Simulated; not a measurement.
# A sum rule for GaAs

GaAs in the cubic space group F4̄3m; a = 5.654 Å. The response was computed with PBE, from independent transitions between the bands, on a mesh of 14 × 14 × 14 k-points, with Gaussian lines of 0.25 eV full width.

All transitions between bands add to the electrons' share of the dielectric constant, ε∞, each weighted by the inverse of its energy.

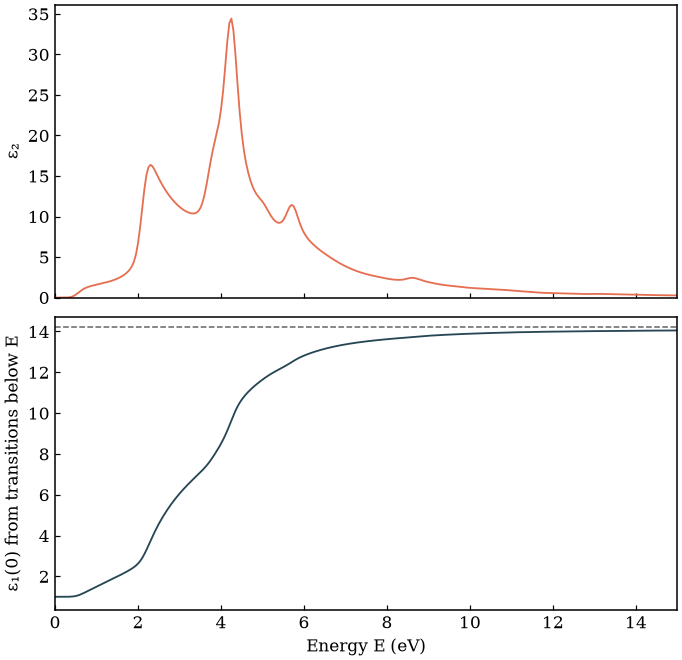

The lower curve adds up the transitions by ε₁(0) = 1 + (2/π) ∫ ε₂(E)/E dE, from zero to the energy on the axis. The dashed line marks where the run's own curve of ε₁ starts, 14.21. Half of what exceeds 1 is reached at 3.7 eV; transitions above 8 eV add 0.59. The integral ends at 14.05, so a small part comes from transitions beyond the plot. Weighted with E instead of 1/E, the same integral counts electrons: up to 15 eV it comes to 7.6 electrons for each GaAs.

Local fields, left out here, as a rule lower ε∞. Since PBE tends to underestimate gaps, a measured ε∞ is probably lower.

The run (SCF and optical response, PBE, GaAs, 2 atoms, k-mesh 7×7×7, cutoff 420 eV, dense mesh 14×14×14) took 15 s on 4 threads of Arm Neoverse V1, shared host.
